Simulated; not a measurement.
# FH₅SSi₂: single points with varied inputs

Aim: run FH₅SSi₂ under a spread of inputs, and see what each costs and gives.

The runs use an electronic-structure code, Gaussian basis; the settings change from run to run.

## (1) The geometry

An earlier PBE0-D4 in a triple-zeta def2 set relaxation fixed the geometry.

9 atoms, charge 0, spin multiplicity 1.

Atoms are counted from 1 here; the program's logs count them from 0.

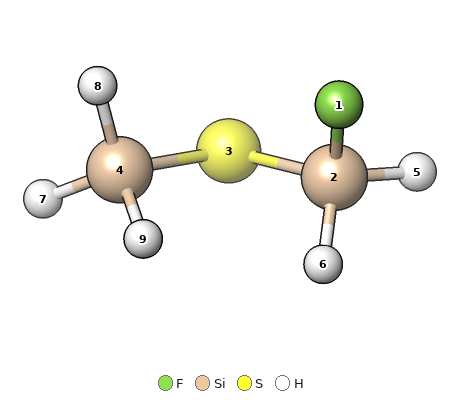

The geometry (fluorine green, silicon light orange, sulfur yellow, hydrogen white); atoms are numbered from 1 in the order of the file.

## (2) CCSD(T)/def2-TZVP

Set apart from the defaults: finite nuclei.

Input file in.yaml:

```yaml
crystal:
  periodic: [false, false, false]
  atoms:
    - {symbol: F, position_ang: [-1.295588, 1.125796, -1.455504]}
    - {symbol: Si, position_ang: [0.141077, 1.390212, -0.806560]}
    - {symbol: S, position_ang: [1.247524, -0.403098, -0.636293]}
    - {symbol: Si, position_ang: [-0.002167, -1.430878, 0.774804]}
    - {symbol: H, position_ang: [0.908217, 2.274027, -1.710335]}
    - {symbol: H, position_ang: [-0.104119, 1.999172, 0.519213]}
    - {symbol: H, position_ang: [0.880605, -2.352075, 1.529300]}
    - {symbol: H, position_ang: [-1.056862, -2.204852, 0.077808]}
    - {symbol: H, position_ang: [-0.630089, -0.444603, 1.690369]}
basis:
  gaussian: {orbitals: def2-TZVP, nuclear_model: gaussian}
hamiltonian: {xc: {name: HF}}
correlation: {method: ccsd_t}
```

The run is started by

```sh
$ dft run in.yaml --threads 2 --pin off --events-out ev --progress --plain --max-ram 32768MiB --backend cuda --devices 0, --max-vram 18GiB
```

What it wrote:

```text
Functional definition: HF
  name "HF"
  cite "Fock, Z. Phys. 61, 126 (1930) doi:10.1007/BF01340294"
  parent pbe
  exchange = exact_x
  correlation = 0
1117 factors; integrals over basis functions are off by at most 7.3e-4 eV
mean field evaluation 1: about -29329.8821 eV, gradient 2.9e1 eV
mean field evaluation 2: about -29330.1050 eV, gradient 3.0e1 eV
mean field evaluation 4: about -29332.3282 eV, gradient 3.0e0 eV
mean field evaluation 8: about -29332.3777 eV, gradient 2.1e-1 eV
mean field evaluation 16: about -29329.8815 eV, gradient 2.9e1 eV
mean field -29332.37795834 eV, -1077.9450077691 hartree, gradient 2.2e-6 eV, S^2 0.000000; 0 other end points of the search recorded, 0 dependent functions left out
16 core orbitals not correlated: weight in the atoms' cores, before any rotation towards them, 1.000 or more for the frozen orbitals, at most 0.000 for the correlated occupied ones
reference -29332.37795834 eV, -1077.9450077691 hartree; 13, 13 occupied and 143, 143 virtual orbitals, 1117 factors
second order -17.83730948 eV of doubles, -0.00000000 eV of singles
cycle   1  -18.67053208 eV  change   -8.3e-1 eV  update   9.8e-2
cycle   2  -19.17635244 eV  change   -5.1e-1 eV  update   2.9e-2
cycle   3  -19.27705177 eV  change   -1.0e-1 eV  update   1.5e-2
cycle   4  -19.26784262 eV  change    9.2e-3 eV  update   3.3e-3
cycle   5  -19.26563716 eV  change    2.2e-3 eV  update   1.3e-3
cycle   6  -19.26589590 eV  change   -2.6e-4 eV  update   4.0e-4
cycle   7  -19.26567372 eV  change    2.2e-4 eV  update   1.4e-4
cycle   8  -19.26565173 eV  change    2.2e-5 eV  update   4.6e-5
cycle   9  -19.26567942 eV  change   -2.8e-5 eV  update   1.9e-5
perturbative correction -0.68495570 eV, -0.0251716579 hartree
Total energy: -29352.32859346 eV, -1078.6781800868 hartree
```

Run time: 3 s. Hardware: 1 × H100 (card shared with other runs) with 2 threads, shared host; peak host memory 0.79 GiB.

T1 0.012.

## (3) HSE06/def2-SVPD

Set apart from the defaults: atoms shaken by 0.08 Å, a point charge of 0.50 e beside it, D3(BJ) dispersion.

Input file in.yaml:

```yaml
crystal:
  periodic: [false, false, false]
  atoms:
    - {symbol: F, position_ang: [-1.364716, 1.086202, -1.438781]}
    - {symbol: Si, position_ang: [0.211409, 1.350660, -0.663700]}
    - {symbol: S, position_ang: [1.115453, -0.443768, -0.609064]}
    - {symbol: Si, position_ang: [0.074154, -1.570546, 0.747554]}
    - {symbol: H, position_ang: [0.906104, 2.280919, -1.709948]}
    - {symbol: H, position_ang: [-0.169570, 1.997267, 0.528320]}
    - {symbol: H, position_ang: [0.986398, -2.501789, 1.296962]}
    - {symbol: H, position_ang: [-1.089396, -2.187820, 0.098170]}
    - {symbol: H, position_ang: [-0.594934, -0.555800, 1.744778]}
basis:
  gaussian: {orbitals: def2-SVPD, point_charges: [{charge: 0.50, position_ang: [5.627, -0.247, -0.556]}]}
hamiltonian: {xc: {name: HSE06}, dispersion: d3bj}
```

The run is started by

```sh
$ dft run in.yaml --threads 2 --pin off --events-out ev --progress --plain --max-ram 32768MiB --backend cpu
```

What it wrote, shortened:

```text
Functional definition: HSE06
  name "HSE06"
  cite "Heyd, Scuseria & Ernzerhof, J. Chem. Phys. 118, 8207 (2003) doi:10.1063/1.1564060"
  cite "Krukau, Vydrov, Izmaylov & Scuseria, J. Chem. Phys. 125, 224106 (2006) doi:10.1063/1.2404663"
  cite "Heyd & Scuseria, J. Chem. Phys. 120, 7274 (2004) doi:10.1063/1.1668634"
  cite "Ernzerhof & Perdew, J. Chem. Phys. 109, 3313 (1998) doi:10.1063/1.476928"
  cite "Perdew, Burke & Ernzerhof, Phys. Rev. Lett. 77, 3865 (1996) doi:10.1103/PhysRevLett.77.3865"
  parent pbe
[...]
  # The whole range is PBE's own exchange, as in plane waves. The composition of these papers is wPBEh.
[...]
1270 factors; their error is unknown
172 factors; integrals over basis functions are off by at most 6.7e-7 eV
[...]
mean field -29367.02608460 eV, -1079.2183029237 hartree, gradient 3.6e-5 eV, S^2 0.000000; 0 other end points of the search recorded, 0 dependent functions left out
reference -29367.02614147 eV, -1079.2183050138 hartree; 29, 29 occupied and 109, 109 virtual orbitals, 1270 factors
Total energy: -29367.19897752 eV, -1079.2246566216 hartree
```

It took 3.6 s on 2 threads, shared host.

## (4) SVWN5/def2-TZVPP

Options: multiplicity 3, atoms shaken by 0.03 Å, density fitting with def2-universal-jkfit, relativity set to none.

Input file in.yaml:

```yaml
crystal:
  periodic: [false, false, false]
  atoms:
    - {symbol: F, position_ang: [-1.245488, 1.152089, -1.413422]}
    - {symbol: Si, position_ang: [0.139937, 1.352784, -0.735527]}
    - {symbol: S, position_ang: [1.227734, -0.400985, -0.601140]}
    - {symbol: Si, position_ang: [-0.027646, -1.466404, 0.749454]}
    - {symbol: H, position_ang: [0.895522, 2.296205, -1.690335]}
    - {symbol: H, position_ang: [-0.144846, 1.994089, 0.545083]}
    - {symbol: H, position_ang: [0.858491, -2.403716, 1.522260]}
    - {symbol: H, position_ang: [-1.039612, -2.181735, 0.045068]}
    - {symbol: H, position_ang: [-0.611854, -0.466475, 1.709404]}
basis:
  gaussian: {orbitals: def2-TZVPP, fitting: {mean_field: def2-universal-jkfit}}
magnetization: {spin_polarized: true, initial_magnetization: 2}
hamiltonian: {xc: {name: SVWN5}, pseudopotentials: {relativity: none}}
output: {forces: true}
```

Same command.

What it wrote, shortened:

```text
Functional definition: SVWN5
  name "SVWN5"
  cite "Dirac, Proc. Camb. Phil. Soc. 26, 376 (1930) doi:10.1017/S0305004100016108"
  cite "Slater, Phys. Rev. 81, 385 (1951) doi:10.1103/PhysRev.81.385"
  cite "Vosko, Wilk & Nusair, Can. J. Phys. 58, 1200 (1980) doi:10.1139/p80-159"
[...]
551 factors; integrals over basis functions are off by at most 1.6e0 eV
[...]
mean field -29269.90652558 eV, -1075.6492249599 hartree, gradient 2.2e-6 eV, S^2 2.001588; 10 other end points of the search recorded, 0 dependent functions left out
[...]
reference -29269.90656950 eV, -1075.6492265737 hartree; 30, 28 occupied and 197, 199 virtual orbitals, 551 factors
Total energy: -29269.90656950 eV, -1075.6492265737 hartree
Atom 0 at    -1.245488     1.152089    -1.413422 Å, force    -1.565186    -0.882962    -0.759096 eV/Å
Atom 1 at     0.139937     1.352784    -0.735527 Å, force     1.994656     2.706313    -0.768636 eV/Å
Atom 2 at     1.227734    -0.400985    -0.601140 Å, force     1.049327     0.208241    -0.441666 eV/Å
Atom 3 at    -0.027646    -1.466404     0.749454 Å, force     0.082353    -1.159821     1.819891 eV/Å
Atom 4 at     0.895522     2.296205    -1.690335 Å, force    -0.636961    -0.136715     0.164927 eV/Å
Atom 5 at    -0.144846     1.994089     0.545083 Å, force     0.167366     0.075609     0.740342 eV/Å
Atom 6 at     0.858491    -2.403716     1.522260 Å, force    -0.190531    -0.267878     0.255485 eV/Å
Atom 7 at    -1.039612    -2.181735     0.045068 Å, force    -1.141039    -0.760432    -0.675486 eV/Å
Atom 8 at    -0.611854    -0.466475     1.709404 Å, force     0.240014     0.217645    -0.335760 eV/Å
Dipole moment:     0.221783    -0.080312     0.067150 e Å
```

It took 24 s on 2 threads, shared host.

Largest force 3.449 eV/Å, dipole 1.18 D, ⟨S²⟩ 2.002.

## (5) B97/pcseg-2

Options: charge -1, multiplicity 2, atoms shaken by 0.08 Å, relativity set to none.

Input file in.yaml:

```yaml
crystal:
  periodic: [false, false, false]
  atoms:
    - {symbol: F, position_ang: [-1.342997, 1.165658, -1.401329]}
    - {symbol: Si, position_ang: [0.268723, 1.457966, -0.797104]}
    - {symbol: S, position_ang: [1.225799, -0.424604, -0.636528]}
    - {symbol: Si, position_ang: [-0.124017, -1.449010, 0.800539]}
    - {symbol: H, position_ang: [1.092671, 2.125837, -1.589848]}
    - {symbol: H, position_ang: [-0.116202, 2.084151, 0.525908]}
    - {symbol: H, position_ang: [0.770498, -2.508552, 1.469237]}
    - {symbol: H, position_ang: [-1.130227, -2.149417, 0.051098]}
    - {symbol: H, position_ang: [-0.773796, -0.395805, 1.674341]}
basis:
  gaussian: {orbitals: pcseg-2}
total_charge: -1
magnetization: {spin_polarized: true, initial_magnetization: 1}
hamiltonian: {xc: {name: B97}, pseudopotentials: {relativity: none}}
output: {forces: true}
```

The command is unchanged.

What it wrote, shortened:

```text
Functional definition: B97
  name "B97"
  cite "Becke, J. Chem. Phys. 107, 8554 (1997) doi:10.1063/1.475007"
[...]
      + integral(e_c_pw_opposite_spin*poly(b97_u_opposite, cos0, cos1, cos2))
1248 factors; their error is unknown
[...]
mean field -29388.31331073 eV, -1080.0005940552 hartree, gradient 7.3e-6 eV, S^2 0.752393; 8 other end points of the search recorded, 0 dependent functions left out
[...]
reference -29388.31335800 eV, -1080.0005957923 hartree; 30, 29 occupied and 172, 173 virtual orbitals, 1248 factors
Total energy: -29388.31335800 eV, -1080.0005957923 hartree
Atom 0 at    -1.342997     1.165658    -1.401329 Å, force     1.670916     0.212626     0.317189 eV/Å
Atom 1 at     0.268723     1.457966    -0.797104 Å, force    -3.969798    -2.263735     2.363419 eV/Å
Atom 2 at     1.225799    -0.424604    -0.636528 Å, force     0.535219     0.697299    -0.332351 eV/Å
Atom 3 at    -0.124017    -1.449010     0.800539 Å, force     0.175962    -0.757913     1.032055 eV/Å
Atom 4 at     1.092671     2.125837    -1.589848 Å, force     2.080529     2.373168    -2.521297 eV/Å
Atom 5 at    -0.116202     2.084151     0.525908 Å, force     0.437551    -0.021813    -0.414001 eV/Å
Atom 6 at     0.770498    -2.508552     1.469237 Å, force    -0.572762     0.647414     0.001308 eV/Å
Atom 7 at    -1.130227    -2.149417     0.051098 Å, force    -0.813781    -0.510991    -0.316513 eV/Å
Atom 8 at    -0.773796    -0.395805     1.674341 Å, force     0.456165    -0.376055    -0.129809 eV/Å
Dipole moment:     0.212670     0.337992    -0.146408 e Å
```

Wall time 46 s (2 threads, shared host); peak memory 0.87 GiB.

Largest force 5.145 eV/Å, ⟨S²⟩ 0.752.

## (6) wB97X-V/6-31G

This run has charge +1, multiplicity 2.

Input file in.yaml:

```yaml
crystal:
  periodic: [false, false, false]
  atoms:
    - {symbol: F, position_ang: [-1.295588, 1.125796, -1.455504]}
    - {symbol: Si, position_ang: [0.141077, 1.390212, -0.806560]}
    - {symbol: S, position_ang: [1.247524, -0.403098, -0.636293]}
    - {symbol: Si, position_ang: [-0.002167, -1.430878, 0.774804]}
    - {symbol: H, position_ang: [0.908217, 2.274027, -1.710335]}
    - {symbol: H, position_ang: [-0.104119, 1.999172, 0.519213]}
    - {symbol: H, position_ang: [0.880605, -2.352075, 1.529300]}
    - {symbol: H, position_ang: [-1.056862, -2.204852, 0.077808]}
    - {symbol: H, position_ang: [-0.630089, -0.444603, 1.690369]}
basis:
  gaussian: {orbitals: 6-31G}
total_charge: 1
magnetization: {spin_polarized: true, initial_magnetization: 1}
hamiltonian: {xc: {name: wB97X-V}}
output: {forces: true}
```

Same command.

What it wrote, shortened:

```text
Functional definition: wB97X-V
  name "wB97X-V"
  cite "Mardirossian & Head-Gordon, Phys. Chem. Chem. Phys. 16, 9904 (2014) doi:10.1039/C3CP54374A"
  cite "Becke, J. Chem. Phys. 107, 8554 (1997) doi:10.1063/1.475007"
  cite "Vydrov & Van Voorhis, J. Chem. Phys. 133, 244103 (2010) doi:10.1063/1.3521275"
[...]
      + integral(e_c_pw_opposite_spin*poly(b97_u_opposite, cos0, cos1)) + vv10(b, c)
655 factors; integrals over basis functions are off by at most 1.6e-4 eV
274 factors; integrals over basis functions are off by at most 3.2e-6 eV
[...]
mean field -29370.69377552 eV, -1079.3530880791 hartree, gradient 6.4e-5 eV, S^2 0.752721; 2 other end points of the search recorded, 0 dependent functions left out
[...]
reference -29370.69377366 eV, -1079.3530880108 hartree; 29, 28 occupied and 29, 30 virtual orbitals, 655 factors
Total energy: -29370.69377366 eV, -1079.3530880108 hartree
Atom 0 at    -1.295588     1.125796    -1.455504 Å, force    -2.845385    -1.243881    -1.229593 eV/Å
Atom 1 at     0.141077     1.390212    -0.806560 Å, force     1.203185     4.953710     0.160801 eV/Å
Atom 2 at     1.247524    -0.403098    -0.636293 Å, force     2.209844    -1.464803    -0.828594 eV/Å
Atom 3 at    -0.002167    -1.430878     0.774804 Å, force    -1.363460    -2.142104     2.378446 eV/Å
Atom 4 at     0.908217     2.274027    -1.710335 Å, force     0.206709    -0.191957    -0.068513 eV/Å
Atom 5 at    -0.104119     1.999172     0.519213 Å, force     0.297177    -0.353857     0.413819 eV/Å
Atom 6 at     0.880605    -2.352075     1.529300 Å, force     0.228044     0.019312    -0.123748 eV/Å
Atom 7 at    -1.056862    -2.204852     0.077808 Å, force    -0.029813     0.044286    -0.489186 eV/Å
Atom 8 at    -0.630089    -0.444603     1.690369 Å, force     0.093699     0.379294    -0.213433 eV/Å
Dipole moment:     0.397617    -0.220799     0.491627 e Å
```

Run time: 15 s. Hardware: 2 threads, shared host.

Largest force 5.100 eV/Å, ⟨S²⟩ 0.753.

[end of part 1 of 2]

Hardware for the timed runs behind this: 2 threads (processor not recorded), plus one NVIDIA H100 GPU for one of the runs. Some GPUs were shared, and the program was a development build.
